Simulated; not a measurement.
## H_Cl in KCl (Fm-3m): charge-transition levels and formation energies

Wanted: the transition levels of a hydrogen on a lattice site in KCl (Fm-3m), from a cell of 54 host atoms with 1 Cl taken out and 1 H put in.

Main program and level: unnamed code; place-levels on HSE06 runs: charge-transition levels and formation energies with image-charge correction and potential alignment at the atomic sites.

In doubt: a hybrid run on one k-point (in some of the runs), which bears on gaps, levels and energies.

### 1. Starting point

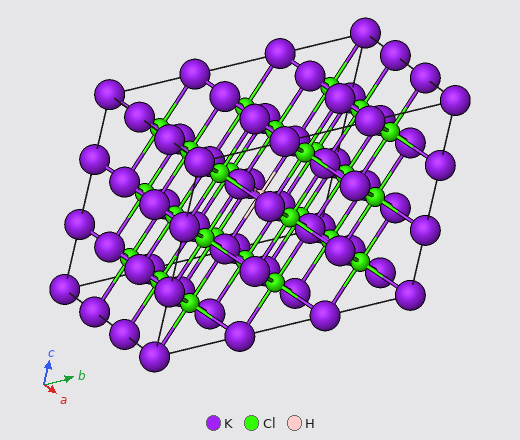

The starting structure, seen slightly off an axis (potassium purple, chlorine green, hydrogen pink). Bonds to atoms that aren't drawn are left out. Some periodic images of atoms are drawn too.

The cell holds 54 atoms: 27 K, 26 Cl and 1 H. Cell: a = 13.243 Å, b = 13.243 Å, c = 13.243 Å, α = 60.0°, β = 60.0°, γ = 60.0°. It derives from KCl (space group Fm-3m). Nearest the centre at fractional (0.500, 0.500, 0.500): H28 at 0.00 Å, K51 at 3.12 Å, K47 at 3.12 Å, K35 at 3.12 Å, K45 at 3.12 Å, K29 at 3.12 Å, K33 at 3.12 Å, Cl16 at 4.41 Å.

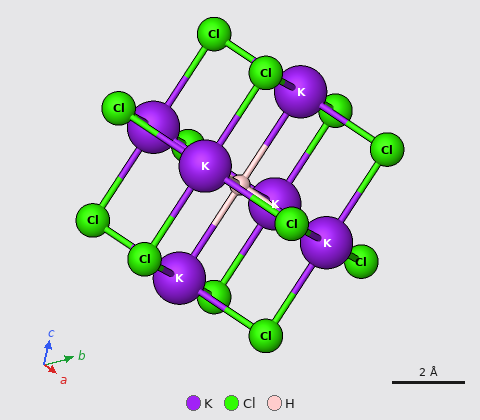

The atoms within 5 Å of the centre.

As a file:

```xyz
54
Lattice="0.0000 9.3644 9.3644 9.3644 0.0000 9.3644 9.3644 9.3644 0.0000" Properties=species:S:1:pos:R:3 pbc="T T T"
K     0.0000    0.0000    0.0000
Cl    3.1215    3.1215    3.1215
K     3.1215    3.1215    0.0000
Cl    6.2430    6.2430    3.1215
K     6.2430    6.2430    0.0000
Cl    9.3644    9.3644    3.1215
K     3.1215    0.0000    3.1215
Cl    6.2430    3.1215    6.2430
K     6.2430    3.1215    3.1215
Cl    9.3644    6.2430    6.2430
K     9.3644    6.2430    3.1215
Cl   12.4859    9.3644    6.2430
K     6.2430    0.0000    6.2430
Cl    9.3644    3.1215    9.3644
K     9.3644    3.1215    6.2430
Cl   12.4859    6.2430    9.3644
K    12.4859    6.2430    6.2430
Cl   15.6074    9.3644    9.3644
K     0.0000    3.1215    3.1215
Cl    3.1215    6.2430    6.2430
K     3.1215    6.2430    3.1215
Cl    6.2430    9.3644    6.2430
K     6.2430    9.3644    3.1215
Cl    9.3644   12.4859    6.2430
K     3.1215    3.1215    6.2430
Cl    6.2430    6.2430    9.3644
K     6.2430    6.2430    6.2430
H     9.3644    9.3644    9.3644
K     9.3644    9.3644    6.2430
Cl   12.4859   12.4859    9.3644
K     6.2430    3.1215    9.3644
Cl    9.3644    6.2430   12.4859
K     9.3644    6.2430    9.3644
Cl   12.4859    9.3644   12.4859
K    12.4859    9.3644    9.3644
Cl   15.6074   12.4859   12.4859
K     0.0000    6.2430    6.2430
Cl    3.1215    9.3644    9.3644
K     3.1215    9.3644    6.2430
Cl    6.2430   12.4859    9.3644
K     6.2430   12.4859    6.2430
Cl    9.3644   15.6074    9.3644
K     3.1215    6.2430    9.3644
Cl    6.2430    9.3644   12.4859
K     6.2430    9.3644    9.3644
Cl    9.3644   12.4859   12.4859
K     9.3644   12.4859    9.3644
Cl   12.4859   15.6074   12.4859
K     6.2430    6.2430   12.4859
Cl    9.3644    9.3644   15.6074
K     9.3644    9.3644   12.4859
Cl   12.4859   12.4859   15.6074
K    12.4859   12.4859   12.4859
Cl   15.6074   15.6074   15.6074
```

Screening for the image-charge correction: ε∞ = 2.38, ε0 = 5.25, from a response run on this crystal (DFPT, PBEsol) at that run's own cell.

The cell's shortest repeat is 13.2 Å.

### 2. Charge states

Levels follow from differences of total energies between charge states, each relaxed by itself.

Each atom starts 0.05 Å or so off its site in a random direction: a symmetric start keeps its symmetry, and would miss off-centre moves and Jahn–Teller distortions. Forces are taken at one point at (¼, ¼, ¼). The cell holds 1 electron more than the neutral one, with a uniform background that keeps it neutral on the whole. The electron count is odd, so at least one spin is unpaired; this run locks the moment at 1 μB.

One state's input; the others differ in charge, spin, start and seed, and in occupations where the table says so.

File qm1_M1.relax/input.yaml:

```yaml
crystal:
  lattice:
    - [0.0, 3.12148172, 3.12148172]
    - [3.12148172, 0.0, 3.12148172]
    - [3.12148172, 3.12148172, 0.0]
  atoms:
    - { symbol: K, position: [0.0, 0.0, 0.0] }
    - { symbol: Cl, position: [0.5, 0.5, 0.5] }
  supercell: [3, 3, 3]
  defects: [{ substitution: { at: 27, symbol: H } }]
total_charge: -1
basis:
  ecutwfc: 420
  xc_grid: 2
hamiltonian:
  xc: pbesol
kpoints:
  mp_grid: { grid: [1, 1, 1], shift: [0.25, 0.25, 0.25] }
magnetization:
  spin_polarized: true
  initial_magnetization: 1
  spin_locking: { lock_magnetization: hard }
scf:
  occupations: { method: fixed }
  max_iter: 60
output:
  forces: true
  charged_corrections:
    epsilon: 2.38
    static_epsilon: 5.25
    defect_position: [0.5, 0.5, 0.5]
relax:
  f_tol: 0.02
  max_steps: 60
  random_displacement: { amplitude: 0.05, seed: 4316 }
checkpoint:
  write: "../qm1_M1.relax.run"
  compress: false
  write_wavefunctions: true
  write_every: 100000
```

Started as:

```console
dft run input.yaml --threads 8 --pin off --max-ram 17899MiB --backend cpu --events-out ev --progress --plain --runs-dir out
```

Exact exchange opens the gap and lessens the self-interaction that spreads bound carriers; this run is a single point that starts from the saved hybrid relaxation.

The run of this state that the levels use, under HSE06:

File qm1_M1.hybq/input.yaml:

```yaml
crystal:
  checkpoint: "../qm1_M1.hrelax.run"
  host: checkpoint
total_charge: -1
basis:
  ecutwfc: 420
  xc_grid: 2
hamiltonian:
  xc: hse06
kpoints:
  mp_grid: { grid: [1, 1, 1], shift: [0.25, 0.25, 0.25] }
magnetization:
  spin_polarized: true
  initial_magnetization: 1
  spin_locking: { lock_magnetization: hard }
scf:
  occupations: { method: fixed }
  max_iter: 60
output:
  forces: true
  charged_corrections:
    epsilon: 2.38
    static_epsilon: 5.25
    defect_position: [0.5, 0.5, 0.5]
  eigenvalues: true
  eigenstates: { localisation: true }
  populations: true
  efg: {}
  write_density: true
  write_potential: true
  volumetric_format: npy
checkpoint:
  read: "../qm1_M1.hrelax.run"
  write: "../qm1_M1.hybq.run"
  compress: false
  write_wavefunctions: false
  write_every: 100000
```

Relaxations under PBEsol at one point at (¼, ¼, ¼); times on 8 threads of Arm Neoverse V2, shared host:

| charge | moment (μB) | occupations | outcome | steps | largest displacement against the far atoms (Å) | time |
| --- | --- | --- | --- | --- | --- | --- |
| −1 | 1 | fixed | converged | 3 | 0.10 | 60 s |
| 0 | 0 | fixed | converged | 3 | 0.10 | 28 s |
| +1 | 1 | fixed | converged | 5 | 0.23 | 90 s |

Relaxations under HSE06 at the zone centre alone; times on 8 threads of Arm Neoverse V2, shared host:

| charge | moment (μB) | occupations | outcome | steps | largest displacement against the far atoms (Å) | time |
| --- | --- | --- | --- | --- | --- | --- |
| −1 | 1 | fixed | converged | 2 | 0.12 | 4.2 min |
| 0 | 0 | fixed | converged | 2 | 0.12 | 1.8 min |
| +1 | 1 | fixed | converged | 2 | 0.21 | 3.9 min |

Single points under HSE06 at one point at (¼, ¼, ¼); times on 8 threads of Arm Neoverse V2, shared host:

| charge | moment (μB) | occupations | outcome | time |
| --- | --- | --- | --- | --- |
| −1 | 1 | fixed | converged | 6.6 min |
| 0 | 0 | fixed | converged | 3 min |
| +1 | 1 | fixed | converged | 6.8 min |

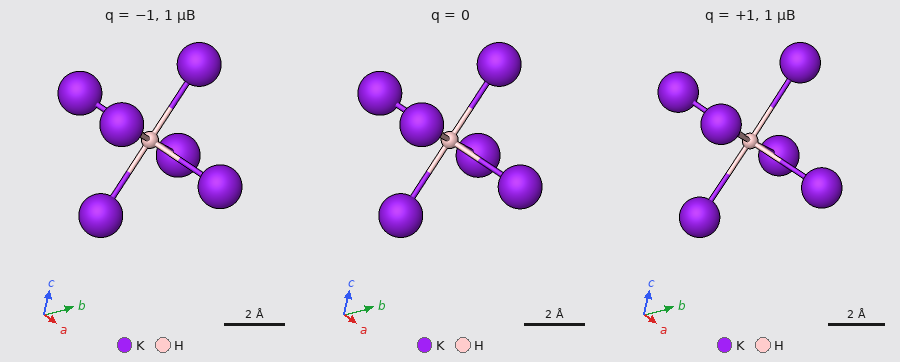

The structures near the centre after relaxation with HSE06, by charge.

Distances (Å) from H28 to the nearest atoms after relaxation with HSE06:

| charge | moment (μB) | 1. | 2. | 3. | 4. | 5. | 6. |
| --- | --- | --- | --- | --- | --- | --- | --- |
| −1 | 1 | K 3.00 | K 3.00 | K 3.00 | K 3.01 | K 3.01 | K 3.01 |
| 0 | 0 | K 3.00 | K 3.00 | K 3.00 | K 3.01 | K 3.01 | K 3.02 |
| +1 | 1 | K 3.30 | K 3.31 | K 3.31 | K 3.36 | K 3.36 | K 3.37 |

### 3. place-levels, HSE06

A charged cell interacts with its images and the background, and its potential has another zero than the host's. place-levels removes the first by a point-charge model, screened by the static dielectric constant since the ions have relaxed around the charge, and the second by comparing potentials at atoms far from the defect.

The host is a run of the defect-free crystal in the same cutoffs, grids and k-points, so that basis and sampling errors cancel in part in the differences. The host is run in a cell of 2 atoms on a matching mesh. Its band edges are searched through the zone by a band path, so the gap is smaller than, or equal to, that on the mesh. Chemical potentials are energies per atom of Cl (Cl2 molecule) and H (H2 molecule), run with the same functional and cutoff.

File levels.hybq.yaml:

```yaml
host:
  run: host.hybq.run
states: [qm1_M1.hybq.run, q0.hybq.run, qp1_M1.hybq.run]
geometry_from:
  qm1_M1.hybq.run: qm1_M1.hrelax.run
  q0.hybq.run: q0.hrelax.run
  qp1_M1.hybq.run: qp1_M1.hrelax.run
chemical_potentials:
  Cl:
    energy: -1080.061835
    dataset: "<sha256 of the dataset>"
  H:
    energy: -15.897708
    dataset: "<sha256 of the dataset>"
```

Started as:

```console
dft place-levels levels.hybq.yaml -- --threads 8 --pin off --max-ram 17899MiB
```

Numbers of over 12 decimals in the logs are rounded to 6 here.

The log of the run:

```text
[... repeated set-up lines and file paths are left out, and long positions are rounded to six places ...]
(+1/0) 1.866 eV above the valence edge, 4.723 eV under the conduction edge
(0/-1) 6.626 eV above the valence edge (+6.952 eV without the band-filling correction), in the conduction band
formation energy of charge +1: +1.912 eV with the Fermi level at the valence edge
formation energy of charge 0: +3.779 eV with the Fermi level at the valence edge
formation energy of charge -1: +10.405 eV with the Fermi level at the valence edge
  edges by hse06, gap 6.589 eV; the host is sampled to repeats of 13.24 Å
  the defect's cells are sampled to repeats of 13.24 Å, like sampling
  charge +1: -69751.7399 eV with its correction of +0.233 eV, at epsilon 5.25, aligned at sites: -0.1032 eV, mean over 21 atomic sites at or beyond 6.62 Å from the defect at [0.5000, 0.5000, 0.5000], with +0.000000 for the charge's moments and without [...]
  charge 0: +0.000 eV for its dipole among its images, +0.000 omitted
  charge -1: -69742.8622 eV with its correction of +0.341 eV, at epsilon 5.25, aligned at sites: -0.0051 eV, mean over 21 atomic sites at or beyond 6.62 Å from the defect at [0.5000, 0.5000, 0.5000], with +0.000000 for the charge's moments and without [...]
  of the host: (host) hybrid's levels can ripple along a path where its exchange mesh is coarse, and an extremum then takes the crest, of which none of its warnings tells: converge the edges in the exchange mesh (kpoints.mp_grid)
  of states[2] (qp1_M1.hybq.run): how wide its charge is, is not read beside other atoms or cores, and a band state would take no correction. [...]
  of states[1] (q0.hybq.run): its alignment with the host at atomic sites is doubtful: the cell is too small to show whether the defect's potential has decayed: take a larger one
  of states[0] (qm1_M1.hybq.run): how wide its charge is, is not read beside other atoms or cores, and a band state would take no correction. [...]
```

Elapsed: 0.17 s, on 8 threads of Arm Neoverse V2, shared host.

Levels between the charges placed, in eV above the valence top:

|  | gap (eV) | (+1/0) | (0/−1) |
| --- | --- | --- | --- |
| HSE06 | 6.59 | 1.87 | 6.63 |

Corrections by state:

| charge | moment (μB) | image terms and alignment (eV) | band filling (eV) | ε used | over the lowest of its charge, as the program ranks them, band filling apart (eV) |
| --- | --- | --- | --- | --- | --- |
| +1 | 1.0 | 0.233 | - | 5.25 | 0.000 |
| 0 | 0.0 | 0.000 | - | - | 0.000 |
| −1 | 1.0 | 0.341 | -0.326 | 5.25 | 0.000 |

From the program's caveats on the states, each cut to its opening words:

- charge +1 (1 μB), −1 (1 μB): how wide its charge is, is not read beside other atoms or cores, and a band state would take no correction
- charge +1 (1 μB), 0, −1 (1 μB): its alignment with the host at atomic sites is doubtful: the cell is too small to show whether the defect's potential has decayed: take a larger one
- charge +1 (1 μB), −1 (1 μB): flagged: stability check not made
- charge −1 (1 μB): a band-filling correction moves a carrier to the host's band edge, which changes its energy by -0.326 eV
- charge −1 (1 μB): flagged: gap may close across zone

The host's formation energy from the elements is -2.092 eV per atom; it sets how far the chemical potentials can move.

Limit set by the element alone; other compounds of these elements are not counted. Chemical potentials from the elements' reference states: Cl 0.00 eV, K -4.18 eV, H 0.00 eV. Formation energy by charge state (Cl-rich; gap 6.59 eV):

| charge | at valence top (eV) | at conduction bottom (eV) | correction included (eV) |
| --- | --- | --- | --- |
| +1 | 1.91 | 8.50 | 0.23 |
| 0 | 3.78 | 3.78 | 0.00 |
| −1 | 10.40 | 3.82 | 0.01 |

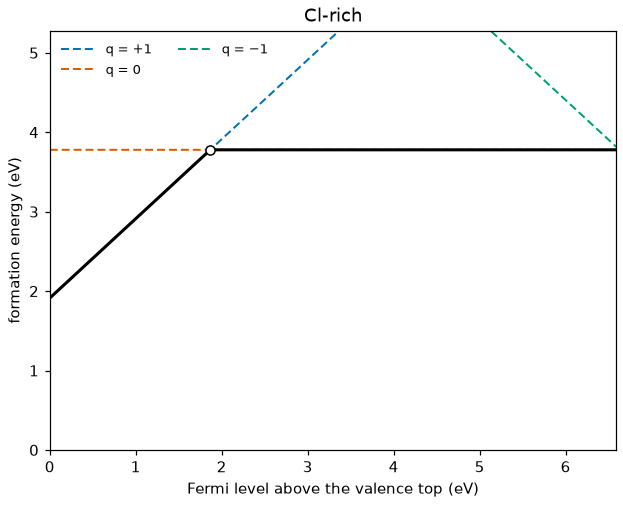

Formation energy against Fermi level; the thick line follows the lowest charge state and circles mark the transition levels.

Limit set by the element alone; other compounds of these elements are not counted. Chemical potentials from the elements' reference states: K 0.00 eV, Cl -4.18 eV, H 0.00 eV. Formation energy by charge state (K-rich; gap 6.59 eV):

| charge | at valence top (eV) | at conduction bottom (eV) | correction included (eV) |
| --- | --- | --- | --- |
| +1 | -2.27 | 4.32 | 0.23 |
| 0 | -0.41 | -0.41 | 0.00 |
| −1 | 6.22 | -0.37 | 0.01 |

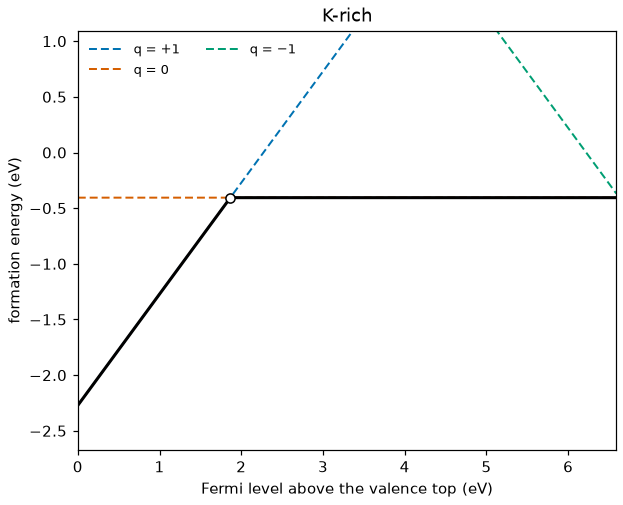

Formation energy against Fermi level; the thick line follows the lowest charge state and circles mark the transition levels.

### 4. Results

```
gap of the host                                                          : 6.59 eV (HSE06)
level (plus 1/0)                                                         : 1.87 eV above the valence top
level (0/minus 1)                                                        : 6.63 eV above the valence top, past the conduction bottom (6.95 eV above the valence top without the band-filling term)
lowest of the charges placed, just above the valence top (0.02 eV)       : +1
lowest of the charges placed, just below the conduction bottom (0.02 eV) : 0
lowest formation energy at mid-gap of the charges run, Cl-rich           : 3.78 eV
lowest formation energy at mid-gap of the charges run, K-rich            : -0.41 eV
```

**Reading.** Of the charges placed (−1, 0 and +1), the lowest changes at 1.87 eV (+1/0) above the valence top, in a gap of 6.59 eV. Charges above +1 were not placed, so these runs say nothing of levels that involve them. States placed: +1 at 1 μB; 0 at 0 μB; −1 at 1 μB. Other spin states or structures, where not listed, weren't placed. The program finds carriers beyond a band edge of the host and adds a band-filling term at charge −1 (-0.33 eV); steps to such a charge show no bound level, and a defect level inside a band would be read the same way. H is taken at its element; compounds, which aren't counted here, bound the chemical potentials and would shift these formation energies. The lowest formation energy (K-rich) is negative across the gap, so the defect would form by itself: these chemical potentials lie beyond what competing compounds allow, or the host is unstable against it. The program doubts the alignment of potentials for at least one state, a sign that the cell is small. Limits: one k-point off the zone centre stands for the whole zone; where a gas molecule sets a chemical potential or the host's formation energy, its binding is uncorrected.

[Logs are printed without paths, hosts, clocks, repeated set-up lines and the standing remarks that a program may print on its own settings, such as how far it seeks lower states.]

[Hosts, paths, dates, database ids (printed as entryN), source tags and the programs' standing remarks are cut or masked in the printed files.]

[Where a table of states has a column of steps, it counts the stored structures, which are thinned; the runs took as many ionic steps or more.]

[A defect's name tells the site on which it was built; relaxed atoms can leave that site.]

[For some hosts the program warned that the k-mesh of the response run may be too coarse for force constants and the static dielectric constant; such warnings are not shown here.]
